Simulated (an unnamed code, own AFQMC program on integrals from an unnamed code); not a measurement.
# CH₂ (singlet): AFQMC on the coupled-cluster ladder as a fragment species, def2-TZVP, part 2 of 2

unnamed code, Gaussian basis, and an in-house AFQMC program on its integrals; all values are calculated; def2-TZVP, frozen cores. The steps go on from the part before.

### Step 13. Phaseless AFQMC, CISD trial on RHF

It reads the integrals that the CCSD(T) run on this determinant wrote.

Command:

```sh
> afqmc ham --method phaseless --trial cisd --walkers 4000 --populations 20 --least-time 60 --time-step 0.005 --steps-per-block 50 --equilibration-blocks 28 --max-blocks 4000 --target-error 0.00015 --factor-cut 1e-05 --seed 6554 --release-times 0.24,0.51,0.99,1.62,2.4 --release-step 0.03 --release-every 3 --taylor-order 6
```

Log:

```text
orbitals 42  electrons 3 3  factors 297 of 298
reference energy -38.89213293 Eh
CCSD correlation -0.15956070 Eh in 11 cycles, weight of the determinant in the CISD state 0.9187
energy of the start -39.051689 Eh
 block  time / (1/Eh)  mean weight  energy / Eh
     1     0.250  0.9999  -39.051326
     2     0.500  0.9999  -39.052514
     3     0.750  0.9998  -39.053661
     4     1.000  1.0000  -39.054359
     5     1.250  1.0000  -39.054936
     6     1.500  0.9998  -39.055181
     7     1.750  1.0000  -39.055628
     8     2.000  0.9998  -39.055859
     9     2.250  0.9999  -39.056204
    10     2.500  1.0000  -39.056588
    11     2.750  1.0002  -39.056471
    12     3.000  0.9999  -39.056910
    13     3.250  0.9999  -39.056535
    14     3.500  0.9998  -39.056406
    15     3.750  0.9999  -39.056576
    16     4.000  1.0001  -39.056575
    17     4.250  0.9999  -39.056085
    18     4.500  0.9999  -39.056478
    19     4.750  1.0001  -39.056366
    20     5.000  0.9999  -39.056490
    21     5.250  0.9997  -39.056306
    22     5.500  0.9999  -39.056130
    23     5.750  0.9999  -39.056288
    24     6.000  1.0000  -39.056272
    25     6.250  0.9997  -39.056389
    26     6.500  0.9998  -39.056214
    27     6.750  0.9999  -39.056526
    28     7.000  1.0002  -39.057206
    29     7.250  1.0003  -39.057121
    30     7.500  1.0001  -39.056767
    31     7.750  1.0002  -39.057585
    32     8.000  0.9999  -39.056643
    33     8.250  1.0000  -39.057177
    34     8.500  1.0002  -39.056745
    35     8.750  1.0002  -39.057299
    36     9.000  1.0001  -39.056700
    37     9.250  1.0000  -39.056653
    38     9.500  0.9999  -39.056841
    39     9.750  1.0000  -39.056808
    40    10.000  1.0005  -39.056771
    41    10.250  1.0001  -39.056906
    42    10.500  0.9997  -39.056694
    43    10.750  0.9996  -39.057231
    44    11.000  1.0001  -39.056958
    45    11.250  1.0001  -39.056902
    46    11.500  1.0000  -39.056858
    47    11.750  1.0002  -39.057333
    48    12.000  1.0000  -39.057873
    49    12.250  1.0002  -39.057121
    50    12.500  0.9998  -39.056984
    51    12.750  1.0000  -39.057436
    52    13.000  1.0003  -39.057387
    53    13.250  1.0001  -39.057400
    54    13.500  0.9999  -39.057711
    55    13.750  0.9998  -39.057056
    56    14.000  0.9999  -39.057400
    57    14.250  0.9999  -39.057547
    58    14.500  1.0004  -39.057211
    59    14.750  1.0000  -39.056941
    60    15.000  0.9999  -39.056632
    61    15.250  1.0000  -39.057272
    62    15.500  0.9998  -39.057049
    63    15.750  0.9997  -39.056924
    64    16.000  1.0003  -39.057023
    65    16.250  1.0002  -39.057288
    66    16.500  1.0001  -39.057488
    67    16.750  1.0001  -39.057259
    68    17.000  1.0003  -39.057032
    69    17.250  1.0000  -39.057468
    70    17.500  1.0000  -39.057820
    71    17.750  1.0000  -39.057399
    72    18.000  1.0000  -39.057763
    73    18.250  1.0002  -39.057326
    74    18.500  1.0000  -39.057765
    75    18.750  1.0002  -39.057184
    76    19.000  0.9997  -39.057550
    77    19.250  1.0000  -39.056924
    78    19.500  1.0004  -39.057175
error from the spread of 20 populations
released: time / (1/Eh)  energy / Eh  error  mean overlap
  0.24  -39.057296  0.000099  0.9972
  0.51  -39.057187  0.000097  0.9950
  0.99  -39.057195  0.000100  0.9926
  1.62  -39.057357  0.000114  0.9881
  2.40  -39.057543  0.000142  0.9829
energy -39.057168 +/- 0.000092 Eh
```

Energy -1062.7997 ± 0.0025 eV. Caveats: constraint bias not in the error.

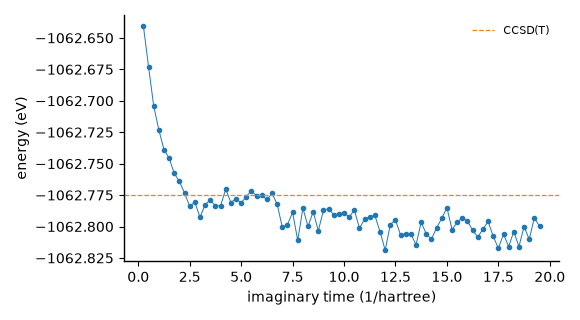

Block energies along the walk.

### Step 14. UHF

Contents of in.yaml:

```yaml
crystal:
  periodic: [false, false, false]
  atoms:
    - {symbol: C, position_ang: [0.073604, 0.541873, 0.120981]}
    - {symbol: H, position_ang: [-0.011806, 1.443996, -0.540739]}
    - {symbol: H, position_ang: [0.350142, 1.029781, 1.092818]}
basis:
  gaussian: {orbitals: def2-TZVP}
magnetization: {spin_polarized: true, initial_magnetization: 0}
hamiltonian: {xc: hf}
output: {orbitals: {seedname: orbitals}}
```

Command:

```sh
> dft run in.yaml --threads 1 --pin off --events-out ev --progress --plain --max-ram 16896MiB --backend cuda --devices 0, --max-vram 18GiB
```

Log:

```text
Functional definition: HF
  name "HF"
  cite "Fock, Z. Phys. 61, 126 (1930) doi:10.1007/BF01340294"
  parent pbe
  exchange = exact_x
  correlation = 0
321 factors; their error is unknown
mean field evaluation 1: about -1057.9457 eV, gradient 6.7e0 eV
mean field evaluation 2: about -1058.2679 eV, gradient 1.7e0 eV
mean field evaluation 4: about -1058.3056 eV, gradient 1.2e-1 eV
mean field evaluation 8: about -1058.3088 eV, gradient 8.0e-5 eV
mean field evaluation 16: about -1058.7826 eV, gradient 1.2e-1 eV
mean field evaluation 32: about -1057.7133 eV, gradient 5.5e0 eV
mean field -1058.78330898 eV, -38.9095689359 hartree, gradient 1.6e-5 eV, S^2 0.702453; 4 other end points of the search recorded, 0 dependent functions left out
reference -1058.78330898 eV, -38.9095689359 hartree; 4, 4 occupied and 39, 39 virtual orbitals, 321 factors
Total energy: -1058.78330898 eV, -38.9095689359 hartree
```

It took 2.6 s on 1 × NVIDIA H100 80GB HBM3 with 1 thread of AMD EPYC 7R13 (Zen 3), shared host.

From the report: ⟨S²⟩ of the determinant 0.702 (pure singlet: 0.00). The determinant is far from a pure spin state, so its energy mixes those of several spin states (harmless only where they are near-degenerate, as at dissociation).

### Step 15. CCSD(T) on UHF

Changes to in.yaml since step 14:

```diff
@@ -9,3 +9,2 @@
 magnetization: {spin_polarized: true, initial_magnetization: 0}
-hamiltonian: {xc: hf}
-output: {orbitals: {seedname: orbitals}}
+correlation: {method: ccsd_t, electrons: outside_noble_gas, hamiltonian_folder: ham}
```

Same command.

Log, shortened:

```text
Functional definition: HF
  name "HF"
  cite "Fock, Z. Phys. 61, 126 (1930) doi:10.1007/BF01340294"
  parent pbe
[...]
298 factors; integrals over basis functions are off by at most 9.4e-4 eV
[...]
mean field -1058.78331666 eV, -38.9095692182 hartree, gradient 8.5e-6 eV, S^2 0.702456; 7 other end points of the search recorded, 0 dependent functions left out
determinant -1058.78331666 eV, -38.9095692182 hartree, with singles and doubles -1062.68318660 eV, -39.0528867952 hartree
determinant -1057.91240450 eV, -38.8775637866 hartree, with singles and doubles -1062.11027851 eV, -39.0318328109 hartree
determinant -1058.30885100 eV, -38.8921329266 hartree, with singles and doubles -1062.71648880 eV, -39.0541106283 hartree
determinant -1058.78331666 eV, -38.9095692182 hartree, with singles and doubles -1062.66697902 eV, -39.0522911774 hartree
determinant -1058.30885100 eV, -38.8921329266 hartree, with singles and doubles -1062.65072016 eV, -39.0516936755 hartree
1 core orbitals not correlated: weight in the atoms' cores, before any rotation towards them, 1.000 or more for the frozen orbitals, at most 0.000 for the correlated occupied ones
reference -1058.78331666 eV, -38.9095692182 hartree; 3, 3 occupied and 39, 39 virtual orbitals, 298 factors
second order -3.23814925 eV of doubles, -0.00000000 eV of singles
cycle   1  -3.88366247 eV  change   -1.1e-7 eV  update   2.5e-6
perturbative correction -0.09924735 eV, -0.0036472729 hartree
Total energy: -1062.76622648 eV, -39.0559384543 hartree
```

Run time: 6.5 s. Hardware: 1 × NVIDIA H100 80GB HBM3 with 1 thread of AMD EPYC 7R13 (Zen 3), shared host.

From the report: ⟨S²⟩ of the determinant 0.702 (pure singlet: 0.00); correlation -3.9829 eV; T1 0.057; largest double amplitude 0.04. The determinant is far from a pure spin state, so its energy mixes those of several spin states (harmless only where they are near-degenerate, as at dissociation).

This run also writes the integrals to the folder ham.

### Step 16. CCSDT(Q) on UHF

Changes to in.yaml since step 15:

```diff
@@ -9,2 +9,2 @@
 magnetization: {spin_polarized: true, initial_magnetization: 0}
-correlation: {method: ccsd_t, electrons: outside_noble_gas, hamiltonian_folder: ham}
+correlation: {method: ccsdt_q, electrons: outside_noble_gas}
```

The command is unchanged.

Log, shortened:

```text
Functional definition: HF
  name "HF"
  cite "Fock, Z. Phys. 61, 126 (1930) doi:10.1007/BF01340294"
  parent pbe
[...]
574 factors; integrals over basis functions are off by at most 2.1e-7 eV
[...]
mean field -1058.78331593 eV, -38.9095691912 hartree, gradient 8.5e-6 eV, S^2 0.702456; 7 other end points of the search recorded, 0 dependent functions left out
determinant -1058.78331593 eV, -38.9095691912 hartree, with singles and doubles -1062.68320222 eV, -39.0528873689 hartree
determinant -1057.91240401 eV, -38.8775637688 hartree, with singles and doubles -1062.11029155 eV, -39.0318332904 hartree
determinant -1058.30884932 eV, -38.8921328652 hartree, with singles and doubles -1062.71650577 eV, -39.0541112519 hartree
determinant -1058.78331593 eV, -38.9095691912 hartree, with singles and doubles -1062.66698257 eV, -39.0522913080 hartree
determinant -1058.30884932 eV, -38.8921328652 hartree, with singles and doubles -1062.65072403 eV, -39.0516938177 hartree
1 core orbitals not correlated: weight in the atoms' cores, before any rotation towards them, 1.000 or more for the frozen orbitals, at most 0.000 for the correlated occupied ones
reference -1058.78331593 eV, -38.9095691912 hartree; 3, 3 occupied and 39, 39 virtual orbitals, 574 factors
second order -3.23816893 eV of doubles, -0.00000000 eV of singles
cycle   1  -3.67796521 eV  change   -4.4e-1 eV  update   5.0e-2
[...]
cycle  32  -4.01120383 eV  change   -2.2e-7 eV  update   2.4e-7
perturbative correction -0.00561708 eV, -0.0002064237 hartree
Total energy: -1062.80013683 eV, -39.0571846366 hartree
```

Wall time 11 s (1 × NVIDIA H100 80GB HBM3 with 1 thread of AMD EPYC 7R13 (Zen 3), shared host).

From the report: ⟨S²⟩ of the determinant 0.702 (pure singlet: 0.00); correlation -4.0168 eV; T1 0.136; largest double amplitude 0.17. The determinant is far from a pure spin state, so its energy mixes those of several spin states (harmless only where they are near-degenerate, as at dissociation).

### Step 17. CCSDTQ on UHF

Changes to in.yaml since step 16:

```diff
@@ -9,2 +9,2 @@
 magnetization: {spin_polarized: true, initial_magnetization: 0}
-correlation: {method: ccsdt_q, electrons: outside_noble_gas}
+correlation: {method: ccsdtq, electrons: outside_noble_gas}
```

Launched as before.

Log, shortened:

```text
Functional definition: HF
  name "HF"
  cite "Fock, Z. Phys. 61, 126 (1930) doi:10.1007/BF01340294"
  parent pbe
[...]
574 factors; integrals over basis functions are off by at most 2.1e-7 eV
[...]
mean field -1058.78331593 eV, -38.9095691912 hartree, gradient 8.5e-6 eV, S^2 0.702456; 7 other end points of the search recorded, 0 dependent functions left out
determinant -1058.78331593 eV, -38.9095691912 hartree, with singles and doubles -1062.68320222 eV, -39.0528873689 hartree
determinant -1057.91240401 eV, -38.8775637688 hartree, with singles and doubles -1062.11029155 eV, -39.0318332904 hartree
determinant -1058.30884932 eV, -38.8921328652 hartree, with singles and doubles -1062.71650577 eV, -39.0541112519 hartree
determinant -1058.78331593 eV, -38.9095691912 hartree, with singles and doubles -1062.66698257 eV, -39.0522913080 hartree
determinant -1058.30884932 eV, -38.8921328652 hartree, with singles and doubles -1062.65072403 eV, -39.0516938177 hartree
1 core orbitals not correlated: weight in the atoms' cores, before any rotation towards them, 1.000 or more for the frozen orbitals, at most 0.000 for the correlated occupied ones
reference -1058.78331593 eV, -38.9095691912 hartree; 3, 3 occupied and 39, 39 virtual orbitals, 574 factors
second order -3.23816893 eV of doubles, -0.00000000 eV of singles
cycle   1  -3.67796521 eV  change   -4.4e-1 eV  update   5.0e-2
[...]
cycle  31  -4.01804760 eV  change    1.0e-7 eV  update   8.5e-8
Total energy: -1062.80136352 eV, -39.0572297169 hartree
```

Wall time 29 s (1 × NVIDIA H100 80GB HBM3 with 1 thread of AMD EPYC 7R13 (Zen 3), shared host).

From the report: ⟨S²⟩ of the determinant 0.702 (pure singlet: 0.00); correlation -4.0180 eV; T1 0.164; largest double amplitude 0.21. The determinant is far from a pure spin state, so its energy mixes those of several spin states (harmless only where they are near-degenerate, as at dissociation).

### Step 18. Phaseless AFQMC, CISD trial on UHF

It reads the integrals that the CCSD(T) run on this determinant wrote.

Command:

```sh
> afqmc ham --method phaseless --trial cisd --walkers 4000 --populations 20 --least-time 60 --time-step 0.005 --steps-per-block 50 --equilibration-blocks 28 --max-blocks 4000 --target-error 0.00015 --factor-cut 1e-05 --start spin_pure --seed 6554 --release-times 0.24,0.51,0.99,1.62,2.4 --release-step 0.03 --release-every 3 --taylor-order 6
```

Log:

```text
orbitals 42  electrons 3 3  factors 297 of 298
reference energy -38.90956922 Eh
CCSD correlation -0.14272202 Eh in 15 cycles, weight of the determinant in the CISD state 0.9017
energy of the start -39.039175 Eh
 block  time / (1/Eh)  mean weight  energy / Eh
     1     0.250  0.9999  -39.046423
     2     0.500  0.9999  -39.050728
     3     0.750  0.9998  -39.053242
     4     1.000  1.0000  -39.054308
     5     1.250  0.9999  -39.055421
     6     1.500  0.9999  -39.056186
     7     1.750  0.9999  -39.056586
     8     2.000  1.0000  -39.056508
     9     2.250  1.0000  -39.056772
    10     2.500  1.0001  -39.056964
    11     2.750  1.0001  -39.057077
    12     3.000  0.9999  -39.057047
    13     3.250  1.0000  -39.056977
    14     3.500  0.9999  -39.057364
    15     3.750  1.0000  -39.056972
    16     4.000  0.9999  -39.057728
    17     4.250  1.0000  -39.057592
    18     4.500  0.9998  -39.057473
    19     4.750  1.0000  -39.056839
    20     5.000  1.0001  -39.056431
    21     5.250  0.9999  -39.056642
    22     5.500  0.9999  -39.057193
    23     5.750  1.0000  -39.056675
    24     6.000  1.0000  -39.056731
    25     6.250  0.9998  -39.056960
    26     6.500  0.9999  -39.057703
    27     6.750  1.0000  -39.058115
    28     7.000  1.0000  -39.057040
    29     7.250  1.0000  -39.057305
    30     7.500  1.0001  -39.057125
    31     7.750  1.0001  -39.057347
    32     8.000  0.9997  -39.057259
    33     8.250  1.0001  -39.057084
    34     8.500  1.0000  -39.057177
    35     8.750  1.0003  -39.057293
    36     9.000  1.0001  -39.057213
    37     9.250  1.0000  -39.057031
    38     9.500  0.9999  -39.056646
    39     9.750  1.0002  -39.056662
    40    10.000  1.0004  -39.056811
    41    10.250  1.0000  -39.056764
    42    10.500  0.9999  -39.056479
    43    10.750  0.9997  -39.056967
    44    11.000  1.0003  -39.057306
    45    11.250  1.0000  -39.056875
    46    11.500  1.0000  -39.057255
    47    11.750  1.0001  -39.057891
    48    12.000  1.0002  -39.057551
    49    12.250  1.0003  -39.057385
    50    12.500  1.0000  -39.057342
    51    12.750  0.9997  -39.057083
    52    13.000  1.0004  -39.057373
    53    13.250  1.0000  -39.057242
    54    13.500  1.0000  -39.056943
    55    13.750  0.9998  -39.056960
    56    14.000  0.9999  -39.057033
    57    14.250  1.0000  -39.057060
    58    14.500  1.0003  -39.057152
    59    14.750  0.9998  -39.056940
    60    15.000  0.9996  -39.056925
    61    15.250  1.0002  -39.056905
    62    15.500  1.0000  -39.056401
    63    15.750  0.9996  -39.056245
    64    16.000  1.0004  -39.056830
    65    16.250  1.0002  -39.056981
    66    16.500  1.0000  -39.056699
    67    16.750  1.0001  -39.057195
    68    17.000  1.0001  -39.057779
    69    17.250  0.9998  -39.056820
    70    17.500  0.9999  -39.056922
    71    17.750  0.9999  -39.057147
    72    18.000  1.0001  -39.057540
    73    18.250  1.0006  -39.056783
    74    18.500  0.9999  -39.056885
    75    18.750  1.0002  -39.057202
    76    19.000  0.9999  -39.057473
    77    19.250  0.9999  -39.056827
    78    19.500  1.0002  -39.057493
error from the spread of 20 populations
released: time / (1/Eh)  energy / Eh  error  mean overlap
  0.24  -39.057148  0.000109  1.0019
  0.51  -39.057209  0.000079  1.0002
  0.99  -39.057207  0.000087  0.9980
  1.62  -39.057326  0.000082  0.9899
  2.40  -39.057626  0.000390  0.9865
energy -39.057072 +/- 0.000114 Eh
```

Energy -1062.7971 ± 0.0031 eV. Caveats: constraint bias not in the error.

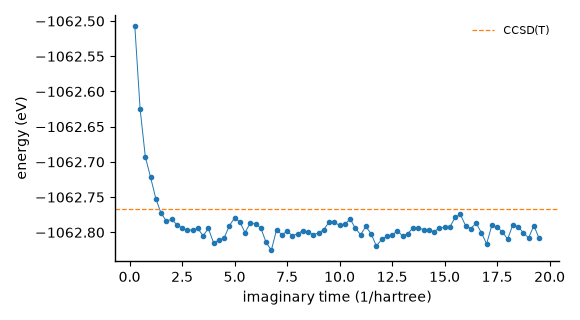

Block energies along the walk.

### Step 19. All levels side by side

On the RHF determinant, counted from CCSDTQ (a yardstick, not exact):

| level | energy (eV) | from CCSDTQ (kcal/mol) | statistical error (kcal/mol) |
| --- | --- | --- | --- |
| HF | -1058.3089 | +103.63 |  |
| MP2 | -1061.9259 | +20.22 |  |
| CCSD | -1062.6507 | +3.50 |  |
| CCSD(T) | -1062.7747 | +0.65 |  |
| CCSDT(Q) | -1062.8019 | +0.02 |  |
| CCSDTQ | -1062.8027 | 0.00 |  |
| Phaseless AFQMC, CISD trial, step 0.005, 4000 walkers | -1062.7997 | +0.07 | 0.06 |

On the UHF determinant, counted from CCSDTQ (a yardstick, not exact):

| level | energy (eV) | from CCSDTQ (kcal/mol) | statistical error (kcal/mol) |
| --- | --- | --- | --- |
| HF | -1058.7833 | +92.66 |  |
| MP2 | -1062.0215 | +17.98 |  |
| CCSD | -1062.6670 | +3.10 |  |
| CCSD(T) | -1062.7662 | +0.81 |  |
| CCSDT(Q) | -1062.8001 | +0.03 |  |
| CCSDTQ | -1062.8014 | 0.00 |  |
| Phaseless AFQMC, CISD trial, step 0.005, 4000 walkers | -1062.7971 | +0.10 | 0.07 |

The functionals' totals stand on their own zeros and serve differences with other points: PBE -1063.673 eV; r2SCAN -1064.698 eV; PBE0 -1063.914 eV; B3LYP -1065.529 eV; wB97M-V -1064.596 eV; B2PLYP -1064.256 eV.

### Step 20. Outcome

What follows sums up all 2 parts.

```
                                      quantity                  value
                    CCSD(T) on RHF from CCSDTQ         +0.65 kcal/mol
Phaseless AFQMC, CISD trial on RHF from CCSDTQ  +0.07 ± 0.06 kcal/mol
                    CCSD(T) on UHF from CCSDTQ         +0.81 kcal/mol
Phaseless AFQMC, CISD trial on UHF from CCSDTQ  +0.10 ± 0.07 kcal/mol
```

On RHF the phaseless walk with the CISD trial lies +0.07 kcal/mol from CCSDTQ, within three error bars. On UHF the phaseless walk with the CISD trial lies +0.10 kcal/mol from CCSDTQ, within three error bars. Error bars are statistical and leave out the constraint, the time step and what remains of the start.
